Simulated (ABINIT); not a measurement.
**Beyond one shot: NaHO (R3m)**

How far does self-consistency move the gap of NaHO (R3m)?

Program: ABINIT 10.8.3. Level of theory: LDA and many-body steps on it, plane waves. Results are calculated unless marked as measured.

### Step 1. Starting point

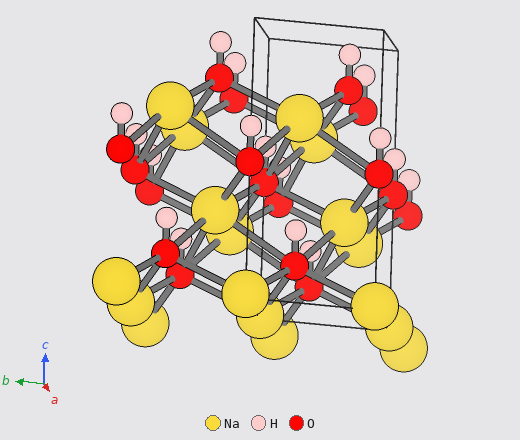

The cell as given, from a free direction (sodium yellow, hydrogen pink, oxygen red). 2×2×1 cells are drawn. This picture shows the conventional cell, with its axes. Bonds to atoms that aren't drawn are left out. Some periodic images of atoms are drawn too.

Structure file:

```cif
data_structure
_symmetry_space_group_name_H-M 'R3m:H'
_symmetry_Int_Tables_number 160
_cell_length_a 3.8113
_cell_length_b 3.8113
_cell_length_c 7.6215
_cell_angle_alpha 90.000
_cell_angle_beta 90.000
_cell_angle_gamma 120.000
_cell_volume 95.88
loop_
_atom_site_label
_atom_site_type_symbol
_atom_site_symmetry_multiplicity
_atom_site_Wyckoff_symbol
_atom_site_fract_x
_atom_site_fract_y
_atom_site_fract_z
_atom_site_occupancy
Na1 Na 3 a 0.33333 0.66667 0.68070 1
H1 H 3 a 0.33333 0.66667 0.27997 1
O1 O 3 a 0.33333 0.66667 0.15254 1
```

The cell and positions are those that the Materials Project relaxed with its own functionals (PBE, PBE+U or r2SCAN), kept fixed.

### Step 2. Empty states on the mesh, 4×4×4 mesh, 33 bands

This step: ABINIT 10.8.3; DFT, LDA, plane waves, norm-conserving pseudopotentials.

The sums over transitions need many empty states on a uniform mesh; this step solves for them.

Input file run.abi:

```
acell 3*1.0 Angstrom
rprim 
  1.905653384186 1.100229494321 2.540512334809
  -1.905653384186 1.100229494321 2.540512334809
  0.000000000000 -2.200458988704 2.540512334782
ntypat 3
znucl 11 1 8
natom 3
typat 1 2 3
xred 
  0.014030000000 0.014030000000 0.014030000000
  0.613306000000 0.613306000000 0.613306000000
  0.485869000000 0.485869000000 0.485869000000
pp_dirpath "pseudos"
pseudos "Na.upf, H.upf, O.upf"
ecut 38
ngkpt 4 4 4
nshiftk 1
shiftk 0 0 0
kptopt 1
chksymbreak 0
iscf -2
irdden 1
istwfk *1
nband 33
nbdbuf 4
tolwfr 1e-09
nstep 60
prtvol 0
indata_prefix "in"
outdata_prefix "out"
tmpdata_prefix "tmp"
```

Launch:

```
> OMP_NUM_THREADS=1 mpirun -n 4 abinit run.abi > log
```

Numbers of over 12 decimals in the logs are rounded to 6 here.

The log of the run:

```text
.Version 10.8.3 of ABINIT. v10.8.2 released Aug 2026.

 Symmetries : space group R3 m (#160); Bravais hR (rhombohedral)
[... echo of the input left out ...]
== DATASET  1 ==================================================================
-   mpi_nproc: 4, omp_nthreads: 1 (-1 if OMP is not activated)

--- !DatasetInfo
iteration_state: {dtset: 1, }
dimensions: {natom: 3, nkpt: 13, mband: 33, nsppol: 1, nspinor: 1, nspden: 1, mpw: 2428, }
cutoff_energies: {ecut:  38.0, pawecutdg:  -1.0, }
[...]
0.70792    0.82733    0.94200    0.94200    0.94787    1.06558    1.26880    1.26880
   1.29021    1.36053    1.49689    1.53709    1.53709    1.72584    1.72584    1.74789
   1.74790
 prteigrs : prtvol=0 or 1, do not print more k-points.

== END DATASET(S) ==============================================================
================================================================================

 -outvars: echo values of variables after computation  --------
            nband          33
             nkpt          13
          spgroup         160
 [... the other variables as echoed above ...]

 Calculation completed.
```

Elapsed: 5.4 s, on 4 MPI ranks of Intel Xeon Platinum 8488C (Sapphire Rapids), shared host; peak memory 0.29 GiB.

Numbers from this step:

- gap: 3.075 eV
- k of the valence top: 0, 0, 0
- k of the conduction bottom: 0, 0, 0
- least direct gap: 3.075 eV
- k points computed: 13
- lowest point of the top converged band, above the valence top: 39.31 eV

On this mesh the gap is 3.075 eV.

The density comes from a self-consistent run that is not shown.

### Step 3. Screening, 4×4×4 mesh, 29 bands, screening to 106.1 eV

The RPA dielectric matrix is built and inverted for each q.

This step: RPA screening on LDA, plane waves, norm-conserving pseudopotentials.

run.abi: that of step 2 with these lines changed.

```diff
@@ -21,10 +21,11 @@
 chksymbreak 0
-iscf -2
-irdden 1
 istwfk *1
-nband 33
-nbdbuf 4
-tolwfr 1e-09
-nstep 60
-prtvol 0
+occopt 1
+irdwfk 1
+optdriver 3
+nband 29
+ecuteps 3.9
+inclvkb 2
+awtr 1
+symchi 1
 indata_prefix "in"
```

The log of the run:

```text
.Version 10.8.3 of ABINIT. v10.8.2 released Aug 2026.

 Symmetries : space group R3 m (#160); Bravais hR (rhombohedral)
[... echo of the input left out ...]
== DATASET  1 ==================================================================
-   mpi_nproc: 4, omp_nthreads: 1 (-1 if OMP is not activated)

--- !DatasetInfo
iteration_state: {dtset: 1, }
dimensions: {natom: 3, nkpt: 13, mband: 29, nsppol: 1, nspinor: 1, nspden: 1, mpw: 2428, }
cutoff_energies: {ecut:  38.0, pawecutdg:  -1.0, }
electrons: {nelect:   1.60000000E+01, charge:   0.00000000E+00, occopt:   1.00000000E+00, tsmear:   1.00000000E-02, }

 SCREENING: Calculation of the susceptibility and dielectric matrices

 Based on a program developped by R.W. Godby, V. Olevano, G. Onida, and L. Reining.
 Incorporated in ABINIT by V. Olevano, G.-M. Rignanese, and M. Torrent.
.Using double precision arithmetic ; gwpc =  8

[... cell and pseudopotentials left out ...]
--------------------------------------------------------------------------------

 ==== K-mesh for the wavefunctions ====
 Number of points in the irreducible wedge :    13
[... list of points left out ...]
 Together with  6 symmetry operations and time-reversal symmetry
 yields    64 points in the full Brillouin Zone.

 ==== Q-mesh for the screening function ====
 Number of points in the irreducible wedge :    13
[... list of points left out ...]
 Together with  6 symmetry operations and time-reversal symmetry
 yields    64 points in the full Brillouin Zone.

 setmesh: FFT mesh size selected  =    24x   24x   24
          total number of points  =        13824

 vcoul_init : cutoff-mode = AUXILIARY_FUNCTION
 q-points for optical limit:   1
     1)      0.000010    0.000020    0.000030

- screening: taking advantage of time-reversal symmetry
- Maximum band index for partially occupied states nbvw = 8
- Remaining bands to be divided among processors   nbcw = 21
- Number of bands treated by each node ~5

 Number of electrons calculated from density =   16.0000; Expected =   16.0000
 average of density, n =  0.074186
 r_s =    1.4764
 omega_plasma =   26.2735 [eV]

 calculating chi0 at frequencies [eV] :
  1    0.000000E+00    0.000000E+00
  2    0.000000E+00    2.627347E+01

--------------------------------------------------------------------------------
  q-point number  1        q = ( 0.000000, 0.000000, 0.000000) [r.l.u.]
--------------------------------------------------------------------------------
[... chi0 elements left out ...]
 For q-point:  0.000010 0.000020 0.000030
  dielectric constant =   2.3505
  dielectric constant without local fields =   2.5605

  Average fulfillment of the sum rule on Im[epsilon] for q-point    1 :     26.43  [%]
[... wings left out ...]
  q-point number  2        q = ( 0.250000, 0.000000, 0.000000) [r.l.u.]
--------------------------------------------------------------------------------
[... chi0 elements left out ...]
  Average fulfillment of the sum rule on Im[epsilon] for q-point    2 :     42.95  [%]

 [... 11 further q-points ...]
```

Wall time 7 s (4 MPI ranks); peak memory 0.47 GiB; 27 s of CPU time.

This step gave:

```
ε∞ with local fields, on this mesh, along the program's q direction : 2.350
the same without local fields                                       : 2.561
plasma frequency                                                    : 26.27 eV
plane waves in the screening matrix                                 : 77
```

Local fields lower ε∞ by 8 %. On a Γ-centred mesh this coarse the value itself is usually too large, while a short band sum pulls it down.

### Step 4. G0W0

The self-energy is evaluated for the states that the input lists, and the levels follow from it, in one-shot runs by the linearised quasiparticle equation.

This step: G0W0 on LDA, plane waves, norm-conserving pseudopotentials.

run.abi: that of step 3 with these lines changed.

```diff
@@ -24,8 +24,15 @@
 irdwfk 1
-optdriver 3
+optdriver 4
 nband 29
+gwcalctyp 0
+ecutsigx 38
+symsigma 1
+nkptgw 1
+kptgw 
+  0.0000000000 0.0000000000 0.0000000000
+bdgw 
+  7 11
 ecuteps 3.9
-inclvkb 2
-awtr 1
-symchi 1
+irdscr 1
+ppmodel 1
 indata_prefix "in"
```

The log of the run:

```text
.Version 10.8.3 of ABINIT. v10.8.2 released Aug 2026.

 Symmetries : space group R3 m (#160); Bravais hR (rhombohedral)
[... echo of the input left out ...]
== DATASET  1 ==================================================================
-   mpi_nproc: 4, omp_nthreads: 1 (-1 if OMP is not activated)

--- !DatasetInfo
iteration_state: {dtset: 1, }
dimensions: {natom: 3, nkpt: 13, mband: 29, nsppol: 1, nspinor: 1, nspden: 1, mpw: 2428, }
cutoff_energies: {ecut:  38.0, pawecutdg:  -1.0, }
electrons: {nelect:   1.60000000E+01, charge:   0.00000000E+00, occopt:   1.00000000E+00, tsmear:   1.00000000E-02, }

 SIGMA: Calculation of the GW corrections

 Based on a program developped by R.W. Godby, V. Olevano, G. Onida, and L. Reining.
 Incorporated in ABINIT by V. Olevano, G.-M. Rignanese, and M. Torrent.
.Using double precision arithmetic ; gwpc =  8

[... cell and pseudopotentials left out ...]
--------------------------------------------------------------------------------

 ==== K-mesh for the wavefunctions ====
 Number of points in the irreducible wedge :    13
[... list of points left out ...]
 Together with  6 symmetry operations and time-reversal symmetry
 yields    64 points in the full Brillouin Zone.

 ==== Q-mesh for screening function ====
 Number of points in the irreducible wedge :    13
[... list of points left out ...]
 Together with  6 symmetry operations and time-reversal symmetry
 yields    64 points in the full Brillouin Zone.

 vcoul_init : cutoff-mode = AUXILIARY_FUNCTION
 q-points for optical limit:   1
     1)      0.000010    0.000020    0.000030
 setmesh: FFT mesh size selected  =    36x   36x   36
          total number of points  =        46656

 Number of electrons calculated from density =   16.0000; Expected =   16.0000
 average of density, n =  0.074186
 r_s =    1.4764
 omega_plasma =   26.2735 [eV]

 === KS Band Gaps ===
  >>>> For spin  1
   Minimum direct gap =   3.0749 [eV], located at k-point      :   0.0000  0.0000  0.0000
   Fundamental gap    =   3.0749 [eV], Top of valence bands at :   0.0000  0.0000  0.0000
                                       Bottom of conduction at :   0.0000  0.0000  0.0000
 SIGMA fundamental parameters:
 PLASMON POLE MODEL  1
 number of plane-waves for SigmaX                 2413
 number of plane-waves for SigmaC and W             77
 number of plane-waves for wavefunctions          2413
 number of bands                                    29
 number of independent spin polarizations            1
 number of spinorial components                      1
 number of k-points in IBZ                          13
 number of q-points in IBZ                          13
 number of symmetry operations                       6
 number of k-points in BZ                           64
 number of q-points in BZ                           64
 number of frequencies for dSigma/dE                 9
 frequency step for dSigma/dE [eV]                0.25
 number of omega for Sigma on real axis              0
 max omega for Sigma on real axis  [eV]           0.00
 zcut for avoiding poles [eV]                     0.10

 EPSILON^-1 parameters (SCR file):
 dimension of the eps^-1 matrix on file             77
 dimension of the eps^-1 matrix used                77
 number of plane-waves for wavefunctions          2413
 number of bands                                    29
 number of q-points in IBZ                          13
 number of frequencies                               2
 number of real frequencies                          1
 number of imag frequencies                          1

 matrix elements of self-energy operator (all in [eV])

 Perturbative Calculation

--- !SelfEnergy_ee
iteration_state: {dtset: 1, }
kpoint     : [   0.000,    0.000,    0.000, ]
spin       : 1
KS_gap     :    3.075
QP_gap     :    5.981
Delta_QP_KS:    2.906
data: !SigmaeeData |
     Band     E0 <VxcDFT>   SigX SigC(E0)      Z dSigC/dE  Sig(E)    E-E0       E
        7  -0.702 -18.927 -24.865   4.383   0.789  -0.268 -20.154  -1.227  -1.929
        8  -0.702 -18.927 -24.865   4.383   0.789  -0.268 -20.154  -1.227  -1.929
        9   2.373 -10.279  -5.721  -2.616   0.865  -0.156  -8.600   1.679   4.052
       10  12.151  -7.750  -2.331  -3.161   0.865  -0.157  -5.798   1.953  14.104
       11  12.151  -7.750  -2.331  -3.161   0.865  -0.157  -5.798   1.953  14.104

== END DATASET(S) ==============================================================
================================================================================

 -outvars: echo values of variables after computation  --------
           etotal      0.0000000000E+00
            nband          29
             nkpt          13
          spgroup         160
 [... the other variables as echoed above ...]

 Calculation completed.
```

The job ended after 2.4 s (4 MPI ranks; peak memory 0.12 GiB; 8.9 s of CPU time).

Numbers from this step:

```
G0W0 gap on the points computed              : 5.981 eV
starting gap on the mesh                     : 3.075 eV
k of the valence top                         : 0, 0, 0
k of the conduction bottom                   : 0, 0, 0
Z at the valence top                         : 0.789
Z at the conduction bottom                   : 0.865
least direct G0W0 gap on the computed points : 5.981 eV
```

The gap on the mesh goes from 3.07 eV to 5.98 eV, a correction of +2.91 eV.

### Step 5. evGW0, cycle 1

This step: evGW0 on LDA, plane waves, norm-conserving pseudopotentials.

run.abi: that of step 4 with these lines changed.

```diff
@@ -26,10 +26,34 @@
 nband 29
-gwcalctyp 0
+gwcalctyp 10
 ecutsigx 38
 symsigma 1
-nkptgw 1
+nkptgw 13
 kptgw 
   0.0000000000 0.0000000000 0.0000000000
+  0.2500000000 0.0000000000 0.0000000000
+  0.5000000000 0.0000000000 0.0000000000
+  0.2500000000 0.2500000000 0.0000000000
+  0.5000000000 0.2500000000 0.0000000000
+  -0.2500000000 0.2500000000 0.0000000000
+  0.5000000000 0.5000000000 0.0000000000
+  0.2500000000 0.2500000000 0.2500000000
+  0.5000000000 0.2500000000 0.2500000000
+  -0.2500000000 0.2500000000 0.2500000000
+  0.5000000000 0.5000000000 0.2500000000
+  -0.2500000000 0.5000000000 0.2500000000
+  0.5000000000 0.5000000000 0.5000000000
 bdgw 
-  7 11
+  1 12
+  1 12
+  1 12
+  1 12
+  1 12
+  1 12
+  1 12
+  1 12
+  1 12
+  1 12
+  1 12
+  1 12
+  1 12
 ecuteps 3.9
```

The log of the run:

```text
.Version 10.8.3 of ABINIT. v10.8.2 released Aug 2026.

 Symmetries : space group R3 m (#160); Bravais hR (rhombohedral)
[... echo of the input left out ...]
== DATASET  1 ==================================================================
-   mpi_nproc: 4, omp_nthreads: 1 (-1 if OMP is not activated)

--- !DatasetInfo
iteration_state: {dtset: 1, }
dimensions: {natom: 3, nkpt: 13, mband: 29, nsppol: 1, nspinor: 1, nspden: 1, mpw: 2428, }
cutoff_energies: {ecut:  38.0, pawecutdg:  -1.0, }
electrons: {nelect:   1.60000000E+01, charge:   0.00000000E+00, occopt:   1.00000000E+00, tsmear:   1.00000000E-02, }

 SIGMA: Calculation of the GW corrections

 Based on a program developped by R.W. Godby, V. Olevano, G. Onida, and L. Reining.
 Incorporated in ABINIT by V. Olevano, G.-M. Rignanese, and M. Torrent.
.Using double precision arithmetic ; gwpc =  8

[... cell and pseudopotentials left out ...]
--------------------------------------------------------------------------------

 ==== K-mesh for the wavefunctions ====
 Number of points in the irreducible wedge :    13
[... list of points left out ...]
 Together with  6 symmetry operations and time-reversal symmetry
 yields    64 points in the full Brillouin Zone.

 ==== Q-mesh for screening function ====
 Number of points in the irreducible wedge :    13
[... list of points left out ...]
 Together with  6 symmetry operations and time-reversal symmetry
 yields    64 points in the full Brillouin Zone.

 vcoul_init : cutoff-mode = AUXILIARY_FUNCTION
 q-points for optical limit:   1
     1)      0.000010    0.000020    0.000030
 setmesh: FFT mesh size selected  =    36x   36x   36
          total number of points  =        46656

 Number of electrons calculated from density =   16.0000; Expected =   16.0000
[...]
QP_gap     :   12.571
Delta_QP_KS:    3.643
data: !SigmaeeData |
     Band     E_DFT   <VxcDFT>   E(N-1)  <Hhartree>   SigX  SigC[E(N-1)]    Z     dSigC/dE  Sig[E(N)]  DeltaE  E(N)_pert E(N)_diago
[...]
--- !SelfEnergy_ee
iteration_state: {dtset: 1, }
kpoint     : [   0.500,    0.500,    0.500, ]
spin       : 1
KS_gap     :    7.530
QP_gap     :   10.667
Delta_QP_KS:    3.137
data: !SigmaeeData |
     Band     E_DFT   <VxcDFT>   E(N-1)  <Hhartree>   SigX  SigC[E(N-1)]    Z     dSigC/dE  Sig[E(N)]  DeltaE  E(N)_pert E(N)_diago
[...]
11    12.228    -9.420    12.228    21.649    -3.668    -3.167     0.863    -0.159    -7.189     2.231    14.459    14.814
       12    12.228    -9.420    12.228    21.649    -3.668    -3.167     0.863    -0.159    -7.189     2.231    14.459    14.814

 New Fermi energy :        3.779448E-02 Ha ,    1.028440E+00 eV
 New Exchange energy :    -1.015830E+01 Ha ,   -2.764215E+02 eV

 === QP Band Gaps ===
  >>>> For spin  1
   Minimum direct gap =   6.5716 [eV], located at k-point      :   0.0000  0.0000  0.0000
   Fundamental gap    =   6.5716 [eV], Top of valence bands at :   0.0000  0.0000  0.0000
                                       Bottom of conduction at :   0.0000  0.0000  0.0000

 writing QP data on file : out_QPS

 Convergence of QP corrections
 >>>>> For spin  1 <<<<<
.  kptgw no:  1; Maximum DeltaE = (  -6.422  -0.001) for band index:  4
.  kptgw no:  2; Maximum DeltaE = (  -6.346   0.011) for band index:  4
.  kptgw no:  3; Maximum DeltaE = (  -6.426   0.007) for band index:  4
[...]
.  kptgw no: 12; Maximum DeltaE = (  -6.308  -0.000) for band index:  3
.  kptgw no: 13; Maximum DeltaE = (  -6.330   0.011) for band index:  3

== END DATASET(S) ==============================================================
================================================================================

 -outvars: echo values of variables after computation  --------
           etotal      0.0000000000E+00
            nband          29
             nkpt          13
          spgroup         160
 [... the other variables as echoed above ...]

 Calculation completed.
```

Run time: 25 s. Hardware: 4 MPI ranks; peak memory 0.85 GiB; 1.7 min of CPU time.

This step gave:

```yaml
quasiparticle_gap_on_the_mesh: 6.571 eV
gap_of_the_density_functional_on_the_mesh: 3.075 eV
k_of_the_valence_top: 0, 0, 0
k_of_the_conduction_bottom: 0, 0, 0
z_at_the_valence_top: 0.789
z_at_the_conduction_bottom: 0.865
least_direct_quasiparticle_gap_on_the_computed_points: 6.571 eV
```

Against G0W0 in ABINIT (4×4×4 mesh, 29 bands, screening to 106.1 eV, Godby-Needs plasmon pole), the gap moves by +0.590 eV. This first cycle still uses the starting levels; it takes the full correction, at all points of the mesh, and its linearised value is 5.981 eV.

### Step 6. evGW0, cycle 2

The corrected levels of the last cycle go back in.

run.abi: that of step 5 with these lines changed.

```diff
@@ -61,2 +61,3 @@
 ppmodel 1
+irdqps 1
 indata_prefix "in"
```

The log of the run:

```text
.Version 10.8.3 of ABINIT. v10.8.2 released Aug 2026.

 Symmetries : space group R3 m (#160); Bravais hR (rhombohedral)
[... echo of the input left out ...]
== DATASET  1 ==================================================================
-   mpi_nproc: 4, omp_nthreads: 1 (-1 if OMP is not activated)

--- !DatasetInfo
iteration_state: {dtset: 1, }
dimensions: {natom: 3, nkpt: 13, mband: 29, nsppol: 1, nspinor: 1, nspden: 1, mpw: 2428, }
cutoff_energies: {ecut:  38.0, pawecutdg:  -1.0, }
[...]
.  kptgw no:  3; Maximum DeltaE = (  -0.626  -0.092) for band index:  1
[...]
.  kptgw no: 12; Maximum DeltaE = (  -0.306  -0.087) for band index:  1
.  kptgw no: 13; Maximum DeltaE = (  -0.535   0.100) for band index:  1

== END DATASET(S) ==============================================================
================================================================================

 -outvars: echo values of variables after computation  --------
           etotal      0.0000000000E+00
            nband          29
             nkpt          13
          spgroup         160
 [... the other variables as echoed above ...]

 Calculation completed.
```

Elapsed: 26 s, on 4 MPI ranks; peak memory 0.85 GiB.

Numbers from this step:

```yaml
quasiparticle_gap_on_the_mesh: 6.464 eV
gap_of_the_density_functional_on_the_mesh: 3.075 eV
k_of_the_valence_top: 0, 0, 0
k_of_the_conduction_bottom: 0, 0, 0
least_direct_quasiparticle_gap_on_the_computed_points: 6.464 eV
```

Against the cycle before, the gap moves by −0.107 eV.

(Continued in part 2 of 3.)

[Paths, hosts, dates, memory and timing lines, banners, echoed tables and standing remarks are left out of the program output.]

[Logs are printed without paths, hosts, clocks, repeated set-up lines and the standing remarks that a program may print on its own settings, such as how far it seeks lower states.]

[Runs of the session that timed out or met a known fault of the program may be left out.]

[Hosts, paths, dates, database ids (printed as entryN), source tags and the programs' standing remarks are cut or masked in the printed files.]

[G0W0 gaps are taken among the corrected bands and points alone; a level outside them can change the order at an edge.]

[Where the unnamed code stands beside ABINIT at settings called matched, ABINIT's density can come from a denser mesh and the files from another edition; pairs whose starting gaps differed by over 0.03 eV were left out, so agreement reads better than it is.]
